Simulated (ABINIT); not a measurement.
# A GW chain in ABINIT: Si3NiP4 (I-42m), part 2 of 3

How does a plane-wave GW calculation on Si3NiP4 (I-42m) run from the first input to the gap?

ABINIT 10.8.3; LDA and many-body steps on it, plane waves. Known limits of the many-body steps: not at the basis limit; no spin polarisation; d states lean on the start.

So far. Step 2 (Ground state): The gap is indirect, with the least direct gap 0.20 eV higher.

## 3. Bands along the symmetry lines

Level of this step: DFT, LDA, plane waves, norm-conserving pseudopotentials (ABINIT).

The cheap functional maps the bands first; the places of the edges decide which points the dearer methods must see.

Input file run.abi:

```
acell 3*1.0 Angstrom
rprim 
  -2.579900000000 2.579900000000 5.175000000000
  2.579900000000 -2.579900000000 5.175000000000
  2.579900000000 2.579900000000 -5.175000000000
ntypat 3
znucl 14 28 15
natom 8
typat 1 1 1 2 3 3 3 3
xred 
  0.500000000000 0.500000000000 0.000000000000
  0.250000000000 0.750000000000 0.500000000000
  0.750000000000 0.250000000000 0.500000000000
  0.000000000000 0.000000000000 0.000000000000
  0.638600000000 0.124200000000 0.000000000000
  0.875800000000 0.875800000000 0.514400000000
  0.124200000000 0.638600000000 0.000000000000
  0.361400000000 0.361400000000 0.485600000000
pp_dirpath "pseudos"
pseudos "Si.upf, Ni.upf, P.upf"
ecut 45
iscf -2
irdden 1
kptopt 0
nkpt 40
kpt 
  0.00000000 0.00000000 0.00000000
  0.00000000 0.00000000 0.12500000
  0.00000000 0.00000000 0.25000000
  0.00000000 0.00000000 0.37500000
  0.00000000 0.00000000 0.50000000
  0.06250000 0.06250000 0.43750000
  0.12500000 0.12500000 0.37500000
  0.18750000 0.18750000 0.31250000
  0.25000000 0.25000000 0.25000000
  0.18750000 0.31250000 0.18750000
  0.12500000 0.37500000 0.12500000
  0.06250000 0.43750000 0.06250000
  0.00000000 0.50000000 0.00000000
  0.00000000 0.37500000 0.00000000
  0.00000000 0.25000000 0.00000000
  0.00000000 0.12500000 0.00000000
  0.00000000 0.00000000 0.00000000
  0.12500000 0.12500000 -0.12500000
  0.25000000 0.25000000 -0.25000000
  0.37500000 0.37500000 -0.37500000
  0.50000000 0.50000000 -0.50000000
  0.45303335 0.54696665 -0.45303335
  0.40606670 0.59393330 -0.40606670
  0.35910004 0.64089996 -0.35910004
  0.31213339 0.68786661 -0.31213339
  -0.31213339 0.31213339 0.31213339
  -0.23410004 0.23410004 0.23410004
  -0.15606670 0.15606670 0.15606670
  -0.07803335 0.07803335 0.07803335
  0.00000000 0.00000000 0.00000000
  -0.00000000 0.00000000 0.50000000
  -0.03106669 0.03106669 0.50000000
  -0.06213339 0.06213339 0.50000000
  -0.09320008 0.09320008 0.50000000
  -0.12426678 0.12426678 0.50000000
  0.50000000 0.50000000 -0.12426678
  0.50000000 0.50000000 -0.21820008
  0.50000000 0.50000000 -0.31213339
  0.50000000 0.50000000 -0.40606670
  0.50000000 0.50000000 -0.50000000
istwfk *1
nband 32
nbdbuf 2
tolwfr 1e-08
nstep 40
prtwf 0
prtvol 0
indata_prefix "in"
outdata_prefix "out"
tmpdata_prefix "tmp"
```

The run is started by

```bash
$ OMP_NUM_THREADS=1 mpirun -n 4 abinit run.abi > log
```

Numbers of over 12 decimals in the logs are rounded to 6 here.

What it wrote:

```text
.Version 10.8.3 of ABINIT. v10.8.2 released Aug 2026.

 Symmetries : space group I-4 2 m (#121); Bravais tI (body-center tetrag.)
[... echo of the input left out ...]
== DATASET  1 ==================================================================
-   mpi_nproc: 4, omp_nthreads: 1 (-1 if OMP is not activated)

--- !DatasetInfo
iteration_state: {dtset: 1, }
dimensions: {natom: 8, nkpt: 40, mband: 32, nsppol: 1, nspinor: 1, nspden: 1, mpw: 13432, }
cutoff_energies: {ecut:  45.0, pawecutdg:  -1.0, }
electrons: {nelect:   5.00000000E+01, charge:   0.00000000E+00, occopt:   1.00000000E+00, tsmear:   1.00000000E-02, }

 Real(R)+Recip(G) space primitive vectors, cartesian coordinates (Bohr,Bohr^-1):
 R(1)= -4.8753044  4.8753044  9.7793327  G(1)=  0.0000000  0.1025577  0.0511282
 R(2)=  4.8753044 -4.8753044  9.7793327  G(2)=  0.1025577  0.0000000  0.0511282
 R(3)=  4.8753044  4.8753044 -9.7793327  G(3)=  0.1025577  0.1025577  0.0000000
 Unit cell volume ucvol=  9.2976393E+02 bohr^3
 Angles (23,13,12)=  1.31910791E+02  1.31910791E+02  7.03699595E+01 degrees

 getcut: wavevector=  0.0000  0.0000  0.0000  ngfft=  75  75  75
         ecut(hartree)=     45.000   => boxcut(ratio)=   2.04828

--- Pseudopotential description ------------------------------------------------
- Si Generated using ONCVPSP code by D. R. Hamann
- 14.00000   4.00000  180309                  znucl, zion, pspdat
12 -1012 2 -1 1510                            pspcod,pspxc,lmax,lloc,mmax
     nproj     2     2     2
  pspatm : epsatm=    6.67003958
         --- l  ekb(1:nproj) -->
             0    5.565958    0.856966
             1    2.726111    0.629828
             2   -2.124804   -0.444604
 pspatm: atomic psp has been read  and splines computed

- Ni Generated using ONCVPSP code by D. R. Hamann
- 28.00000  18.00000  201201                  znucl, zion, pspdat
12 -1012 2 -1 1340                            pspcod,pspxc,lmax,lloc,mmax
     nproj     2     2     2
  pspatm : epsatm=   19.67681024
         --- l  ekb(1:nproj) -->
[...]
pspatm: atomic psp has been read  and splines computed

- P Generated using ONCVPSP code by D. R. Hamann
- 15.00000   5.00000  180309                  znucl, zion, pspdat
12 -1012 2 -1 1298                            pspcod,pspxc,lmax,lloc,mmax
     nproj     2     2     2
  pspatm : epsatm=    7.03163270
         --- l  ekb(1:nproj) -->
[...]
pspatm: atomic psp has been read  and splines computed

--------------------------------------------------------------------------------

================================================================================
 prteigrs : about to open file out_EIG
 Non-SCF case, kpt    1 (  0.00000  0.00000  0.00000), residuals and eigenvalues=
  6.15E-09  4.16E-09  8.29E-09  2.17E-09  9.83E-09  6.88E-09  4.15E-09  6.44E-09
  6.83E-09  3.98E-09  5.51E-09  5.44E-09  3.95E-09  9.19E-09  4.74E-09  3.39E-09
[...]
1.2561E-01  1.2561E-01  1.5346E-01  1.6211E-01  2.0672E-01  2.0672E-01
  2.0986E-01  2.5518E-01  2.5861E-01  2.5861E-01  2.6681E-01  2.8134E-01
  2.9853E-01  3.4160E-01

--- !ResultsGS
iteration_state: {dtset: 1, }
comment   : Summary of ground state results
lattice_vectors:
- [ -4.8753044,   4.8753044,   9.7793327, ]
- [  4.8753044,  -4.8753044,   9.7793327, ]
- [  4.8753044,   4.8753044,  -9.7793327, ]
lattice_lengths: [  11.96547,   11.96547,   11.96547, ]
lattice_angles: [131.911, 131.911,  70.370, ] # degrees, (23, 13, 12)
lattice_volume:   9.2976393E+02
convergence: {deltae:  0.000E+00, res2:  0.000E+00, residm:  9.963E-09, diffor:  0.000E+00, }
etotal    :  -2.08361188E+02
entropy   :   0.00000000E+00
fermie    :   2.44153470E-01
cartesian_stress_tensor: null
pressure_GPa: null
xred      :
- [  5.0000E-01,   5.0000E-01,  -1.0795E-17, Si]
- [  2.5000E-01,   7.5000E-01,   5.0000E-01, Si]
- [  7.5000E-01,   2.5000E-01,   5.0000E-01, Si]
- [  0.0000E+00,   0.0000E+00,   0.0000E+00, Ni]
- [  6.3860E-01,   1.2420E-01,   1.1703E-17,  P]
- [  8.7580E-01,   8.7580E-01,   5.1440E-01,  P]
- [  1.2420E-01,   6.3860E-01,  -2.8172E-17,  P]
- [  3.6140E-01,   3.6140E-01,   4.8560E-01,  P]
cartesian_forces: null
force_length_stats: {min: null, max: null, mean: null, }

 Integrated electronic density in atomic spheres:
 ------------------------------------------------
 Atom  Sphere_radius  Integrated_density
[...]
================================================================================

 ----iterations are completed or convergence reached----

 Mean square residual over all n,k,spin=   57.490E-10; max=  99.635E-10
 reduced coordinates (array xred) for    8 atoms
[...]
0.124200000000      0.638600000000     -0.000000000000
       0.361400000000      0.361400000000      0.485600000000

 cartesian coordinates (angstrom) at end:
    1     -0.000000    -0.000000     5.175000
    2      2.579900     0.000000     2.587500
    3      0.000000     2.579900     2.587500
[...]
7      1.327101    -1.327101     3.947490
    8      1.252799     1.252799     1.227510
 length scales=  1.889726125908  1.889726125908  1.889726125908 bohr
              =  1.000000000000  1.000000000000  1.000000000000 angstroms
 prteigrs : about to open file out_EIG
 Eigenvalues (hartree) for nkpt=  40  k points:
 kpt#   1, nband= 32, wtk=  1.00000, kpt=  0.0000  0.0000  0.0000 (reduced coord)
[...]
kpt#   2, nband= 32, wtk=  1.00000, kpt=  0.0000  0.0000  0.1250 (reduced coord)
[...]
kpt#   3, nband= 32, wtk=  1.00000, kpt=  0.0000  0.0000  0.2500 (reduced coord)
[...]
kpt#  39, nband= 32, wtk=  1.00000, kpt=  0.5000  0.5000 -0.4061 (reduced coord)
[...]
kpt#  40, nband= 32, wtk=  1.00000, kpt=  0.5000  0.5000 -0.5000 (reduced coord)
[...]
0.09597    0.09609    0.12561    0.12561    0.15346    0.16211    0.20672    0.20672
   0.20986    0.25518    0.25861    0.25861    0.26681    0.28134    0.29853    0.34160

== END DATASET(S) ==============================================================
================================================================================

 -outvars: echo values of variables after computation  --------
            nband          32
             nkpt          40
          spgroup         121
 [... the other variables as echoed above ...]

 Calculation completed.
```

Wall time 3.5 min (4 MPI ranks of Arm Neoverse V1, shared host); peak memory 0.68 GiB; 14 min of CPU time.

This step gave:

- gap: 0.2996 eV
- k of the valence top: 0, 0, 0
- k of the conduction bottom: 0.375, 0.375, -0.375
- least direct gap: 0.5018 eV

The gap is 0.300 eV, −0.001 eV from the run before at this level.

Electronic bands along the path, in eV, zero at the top of the highest filled band:

```csv
point,band 22,band 23,band 24,band 25,band 26,band 27,band 28,band 29
Γ,-1.64,-0.41,0.00,0.00,0.50,0.69,2.15,2.15
X,-1.54,-0.74,-0.39,-0.31,0.68,1.35,1.56,2.57
P,-1.53,-1.39,-0.42,-0.42,1.27,1.27,2.46,2.79
N,-1.64,-1.48,-1.28,-0.71,1.73,1.95,2.07,3.02
Γ,-1.64,-0.41,0.00,0.00,0.50,0.69,2.15,2.15
M,-2.23,-1.02,-1.02,-0.93,0.30,0.39,0.39,0.62
S,-1.73,-1.49,-0.83,-0.77,0.51,1.90,2.03,2.24
jump to S0,-1.73,-1.49,-0.83,-0.77,0.51,1.90,2.03,2.24
Γ,-1.64,-0.41,0.00,0.00,0.50,0.69,2.15,2.15
jump to X,-1.54,-0.74,-0.39,-0.31,0.68,1.35,1.56,2.57
R,-1.70,-1.15,-0.64,-0.47,0.95,1.84,2.30,2.43
jump to G,-1.70,-1.15,-0.64,-0.47,0.95,1.84,2.30,2.43
M,-2.23,-1.02,-1.02,-0.93,0.30,0.39,0.39,0.62
```

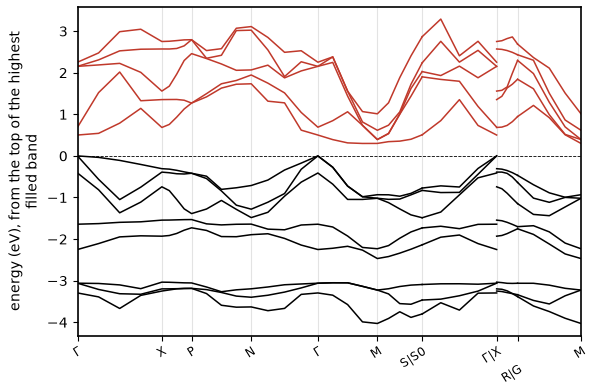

Electronic bands along the path; lines of filled and empty bands in two colours.

## 4. Empty states on the mesh, 4×4×4 mesh, 88 bands

The sums over transitions need many empty states on a uniform mesh; this step solves for them.

Input file run.abi:

```
acell 3*1.0 Angstrom
rprim 
  -2.579900000000 2.579900000000 5.175000000000
  2.579900000000 -2.579900000000 5.175000000000
  2.579900000000 2.579900000000 -5.175000000000
ntypat 3
znucl 14 28 15
natom 8
typat 1 1 1 2 3 3 3 3
xred 
  0.500000000000 0.500000000000 0.000000000000
  0.250000000000 0.750000000000 0.500000000000
  0.750000000000 0.250000000000 0.500000000000
  0.000000000000 0.000000000000 0.000000000000
  0.638600000000 0.124200000000 0.000000000000
  0.875800000000 0.875800000000 0.514400000000
  0.124200000000 0.638600000000 0.000000000000
  0.361400000000 0.361400000000 0.485600000000
pp_dirpath "pseudos"
pseudos "Si.upf, Ni.upf, P.upf"
ecut 45
ngkpt 4 4 4
nshiftk 1
shiftk 0 0 0
kptopt 1
chksymbreak 0
iscf -2
irdden 1
istwfk *1
nband 88
nbdbuf 8
tolwfr 1e-09
nstep 60
prtvol 0
indata_prefix "in"
outdata_prefix "out"
tmpdata_prefix "tmp"
```

What it wrote:

```text
.Version 10.8.3 of ABINIT. v10.8.2 released Aug 2026.

 Symmetries : space group I-4 2 m (#121); Bravais tI (body-center tetrag.)
[... echo of the input left out ...]
== DATASET  1 ==================================================================
-   mpi_nproc: 4, omp_nthreads: 1 (-1 if OMP is not activated)

--- !DatasetInfo
iteration_state: {dtset: 1, }
dimensions: {natom: 8, nkpt: 13, mband: 88, nsppol: 1, nspinor: 1, nspden: 1, mpw: 13432, }
cutoff_energies: {ecut:  45.0, pawecutdg:  -1.0, }
electrons: {nelect:   5.00000000E+01, charge:   0.00000000E+00, occopt:   1.00000000E+00, tsmear:   1.00000000E-02, }

 Real(R)+Recip(G) space primitive vectors, cartesian coordinates (Bohr,Bohr^-1):
 R(1)= -4.8753044  4.8753044  9.7793327  G(1)=  0.0000000  0.1025577  0.0511282
 R(2)=  4.8753044 -4.8753044  9.7793327  G(2)=  0.1025577  0.0000000  0.0511282
 R(3)=  4.8753044  4.8753044 -9.7793327  G(3)=  0.1025577  0.1025577  0.0000000
 Unit cell volume ucvol=  9.2976393E+02 bohr^3
 Angles (23,13,12)=  1.31910791E+02  1.31910791E+02  7.03699595E+01 degrees

 getcut: wavevector=  0.0000  0.0000  0.0000  ngfft=  75  75  75
         ecut(hartree)=     45.000   => boxcut(ratio)=   2.04828

--- Pseudopotential description ------------------------------------------------
- Si Generated using ONCVPSP code by D. R. Hamann
- 14.00000   4.00000  180309                  znucl, zion, pspdat
12 -1012 2 -1 1510                            pspcod,pspxc,lmax,lloc,mmax
     nproj     2     2     2
  pspatm : epsatm=    6.67003958
         --- l  ekb(1:nproj) -->
             0    5.565958    0.856966
             1    2.726111    0.629828
             2   -2.124804   -0.444604
 pspatm: atomic psp has been read  and splines computed

- Ni Generated using ONCVPSP code by D. R. Hamann
- 28.00000  18.00000  201201                  znucl, zion, pspdat
12 -1012 2 -1 1340                            pspcod,pspxc,lmax,lloc,mmax
     nproj     2     2     2
  pspatm : epsatm=   19.67681024
         --- l  ekb(1:nproj) -->
[...]
pspatm: atomic psp has been read  and splines computed

- P Generated using ONCVPSP code by D. R. Hamann
- 15.00000   5.00000  180309                  znucl, zion, pspdat
12 -1012 2 -1 1298                            pspcod,pspxc,lmax,lloc,mmax
     nproj     2     2     2
  pspatm : epsatm=    7.03163270
         --- l  ekb(1:nproj) -->
[...]
pspatm: atomic psp has been read  and splines computed

--------------------------------------------------------------------------------

================================================================================
 prteigrs : about to open file out_EIG
 Non-SCF case, kpt    1 (  0.00000  0.00000  0.00000), residuals and eigenvalues=
  4.93E-10  3.30E-10  3.38E-10  2.23E-10  1.71E-10  8.21E-10  5.33E-10  6.53E-10
  6.77E-10  8.03E-10  9.51E-10  4.18E-10  1.89E-10  4.36E-10  9.20E-10  6.35E-10
  9.46E-10  6.55E-10  1.47E-10  5.64E-10  2.60E-10  6.19E-10  3.56E-10  5.88E-10
[...]
-3.5183E+00 -2.0792E+00 -2.0792E+00 -2.0781E+00 -2.8785E-01 -1.6565E-01
 -1.6228E-01 -1.6228E-01 -9.8283E-02 -8.7631E-02  1.7205E-02  2.0898E-02
  4.5707E-02  4.5707E-02  5.8203E-02  9.2817E-02  9.2817E-02  1.2306E-01
[...]
9.6913E-01  9.6913E-01  9.6967E-01  1.0024E+00  1.0024E+00  1.0214E+00
  1.0279E+00  1.0300E+00  1.0300E+00  1.0395E+00  1.0556E+00  1.0556E+00
  1.0665E+00  1.1290E+00  1.1294E+00  1.1469E+00
 prteigrs : prtvol=0 or 1, do not print more k-points.

--- !ResultsGS
iteration_state: {dtset: 1, }
comment   : Summary of ground state results
lattice_vectors:
- [ -4.8753044,   4.8753044,   9.7793327, ]
- [  4.8753044,  -4.8753044,   9.7793327, ]
- [  4.8753044,   4.8753044,  -9.7793327, ]
lattice_lengths: [  11.96547,   11.96547,   11.96547, ]
lattice_angles: [131.911, 131.911,  70.370, ] # degrees, (23, 13, 12)
lattice_volume:   9.2976393E+02
convergence: {deltae:  0.000E+00, res2:  0.000E+00, residm:  9.991E-10, diffor:  0.000E+00, }
etotal    :  -2.08361188E+02
entropy   :   0.00000000E+00
fermie    :   2.44153470E-01
cartesian_stress_tensor: null
pressure_GPa: null
xred      :
- [  5.0000E-01,   5.0000E-01,  -1.0795E-17, Si]
- [  2.5000E-01,   7.5000E-01,   5.0000E-01, Si]
- [  7.5000E-01,   2.5000E-01,   5.0000E-01, Si]
- [  0.0000E+00,   0.0000E+00,   0.0000E+00, Ni]
- [  6.3860E-01,   1.2420E-01,   1.1703E-17,  P]
- [  8.7580E-01,   8.7580E-01,   5.1440E-01,  P]
- [  1.2420E-01,   6.3860E-01,  -2.8172E-17,  P]
- [  3.6140E-01,   3.6140E-01,   4.8560E-01,  P]
cartesian_forces: null
force_length_stats: {min: null, max: null, mean: null, }

 Integrated electronic density in atomic spheres:
 ------------------------------------------------
 Atom  Sphere_radius  Integrated_density
[...]
================================================================================

 ----iterations are completed or convergence reached----

 Mean square residual over all n,k,spin=   51.486E-11; max=  99.908E-11
 reduced coordinates (array xred) for    8 atoms
[...]
0.124200000000      0.638600000000     -0.000000000000
       0.361400000000      0.361400000000      0.485600000000

 cartesian coordinates (angstrom) at end:
    1     -0.000000    -0.000000     5.175000
    2      2.579900     0.000000     2.587500
[...]
7      1.327101    -1.327101     3.947490
    8      1.252799     1.252799     1.227510
 length scales=  1.889726125908  1.889726125908  1.889726125908 bohr
              =  1.000000000000  1.000000000000  1.000000000000 angstroms
 prteigrs : about to open file out_EIG
 Eigenvalues (hartree) for nkpt=  13  k points:
 kpt#   1, nband= 88, wtk=  0.01563, kpt=  0.0000  0.0000  0.0000 (reduced coord)
[...]
0.96913    0.96913    0.96967    1.00237    1.00237    1.02145    1.02785    1.03003
   1.03003    1.03946    1.05557    1.05557    1.06651    1.12897    1.12944    1.14694
 prteigrs : prtvol=0 or 1, do not print more k-points.

== END DATASET(S) ==============================================================
================================================================================

 -outvars: echo values of variables after computation  --------
            nband          88
             nkpt          13
          spgroup         121
 [... the other variables as echoed above ...]

 Calculation completed.
```

Elapsed: 3.4 min, on 4 MPI ranks; peak memory 0.69 GiB; 13 min of CPU time.

This step gave:

```yaml
gap: 0.3001 eV
k_of_the_valence_top: 0, 0, 0
k_of_the_conduction_bottom: 0.5, 0.5, 0.5
least_direct_gap: 0.5018 eV
k_points_computed: 13
lowest_point_of_the_top_converged_band_above_the_valence_top: 21.03 eV
```

On this mesh the gap is 0.300 eV.

## 5. Screening, 4×4×4 mesh, 80 bands, screening to 81.6 eV

The RPA dielectric matrix is built and inverted for each q.

This step: RPA screening on LDA, plane waves, norm-conserving pseudopotentials.

run.abi, as its differences from that of step 4:

```diff
@@ -26,10 +26,11 @@
 chksymbreak 0
-iscf -2
-irdden 1
 istwfk *1
-nband 88
-nbdbuf 8
-tolwfr 1e-09
-nstep 60
-prtvol 0
+occopt 1
+irdwfk 1
+optdriver 3
+nband 80
+ecuteps 3
+inclvkb 2
+awtr 1
+symchi 1
 indata_prefix "in"
```

What it wrote:

```text
.Version 10.8.3 of ABINIT. v10.8.2 released Aug 2026.

 Symmetries : space group I-4 2 m (#121); Bravais tI (body-center tetrag.)
[... echo of the input left out ...]
== DATASET  1 ==================================================================
-   mpi_nproc: 4, omp_nthreads: 1 (-1 if OMP is not activated)

--- !DatasetInfo
iteration_state: {dtset: 1, }
dimensions: {natom: 8, nkpt: 13, mband: 80, nsppol: 1, nspinor: 1, nspden: 1, mpw: 13432, }
cutoff_energies: {ecut:  45.0, pawecutdg:  -1.0, }
electrons: {nelect:   5.00000000E+01, charge:   0.00000000E+00, occopt:   1.00000000E+00, tsmear:   1.00000000E-02, }

 SCREENING: Calculation of the susceptibility and dielectric matrices

 Based on a program developped by R.W. Godby, V. Olevano, G. Onida, and L. Reining.
 Incorporated in ABINIT by V. Olevano, G.-M. Rignanese, and M. Torrent.
.Using double precision arithmetic ; gwpc =  8

[... cell and pseudopotentials left out ...]
--------------------------------------------------------------------------------

 ==== K-mesh for the wavefunctions ====
 Number of points in the irreducible wedge :    13
[... list of points left out ...]
 Together with  8 symmetry operations and time-reversal symmetry
 yields    64 points in the full Brillouin Zone.

 ==== Q-mesh for the screening function ====
 Number of points in the irreducible wedge :    13
[... list of points left out ...]
 Together with  8 symmetry operations and time-reversal symmetry
 yields    64 points in the full Brillouin Zone.

 setmesh: FFT mesh size selected  =    72x   72x   72
          total number of points  =       373248

 vcoul_init : cutoff-mode = AUXILIARY_FUNCTION
 q-points for optical limit:   1
     1)      0.000010    0.000020    0.000030

- screening: taking advantage of time-reversal symmetry
- Maximum band index for partially occupied states nbvw = 25
- Remaining bands to be divided among processors   nbcw = 55
- Number of bands treated by each node ~13

 Number of electrons calculated from density =   50.0000; Expected =   50.0000
 average of density, n =  0.053777
 r_s =    1.6435
 omega_plasma =   22.3694 [eV]

 calculating chi0 at frequencies [eV] :
  1    0.000000E+00    0.000000E+00
  2    0.000000E+00    2.236940E+01

--------------------------------------------------------------------------------
  q-point number  1        q = ( 0.000000, 0.000000, 0.000000) [r.l.u.]
--------------------------------------------------------------------------------
[... chi0 elements left out ...]
 For q-point:  0.000010 0.000020 0.000030
  dielectric constant =  18.8679
  dielectric constant without local fields =  20.1289

  Average fulfillment of the sum rule on Im[epsilon] for q-point    1 :     41.03  [%]
[... wings left out ...]
  q-point number  2        q = ( 0.250000, 0.000000, 0.000000) [r.l.u.]
--------------------------------------------------------------------------------
[... chi0 elements left out ...]
  Average fulfillment of the sum rule on Im[epsilon] for q-point    2 :     53.01  [%]

 [... 11 further q-points ...]
```

Run time: 20 min. Hardware: 4 MPI ranks; peak memory 13 GiB; 80 min of CPU time.

Numbers from this step:

- ε∞ with local fields, on this mesh, along the program's q direction: 18.87
- the same without local fields: 20.13
- plasma frequency: 22.37 eV
- plane waves in the screening matrix: 235

Local fields lower ε∞ by 6 %.

(Continued in part 3 of 3.)

[Paths, hosts, dates, memory and timing lines, banners, echoed tables and standing remarks are left out of the program output.]

[Logs are printed without paths, hosts, clocks, repeated set-up lines and the standing remarks that a program may print on its own settings, such as how far it seeks lower states.]

[Runs of the session that timed out or met a known fault of the program may be left out.]

[Hosts, paths, dates, database ids (printed as entryN), source tags and the programs' standing remarks are cut or masked in the printed files.]

[G0W0 gaps are taken among the corrected bands and points alone; a level outside them can change the order at an edge.]

[Where the unnamed code stands beside ABINIT at settings called matched, ABINIT's density can come from a denser mesh and the files from another edition; pairs whose starting gaps differed by over 0.03 eV were left out, so agreement reads better than it is.]
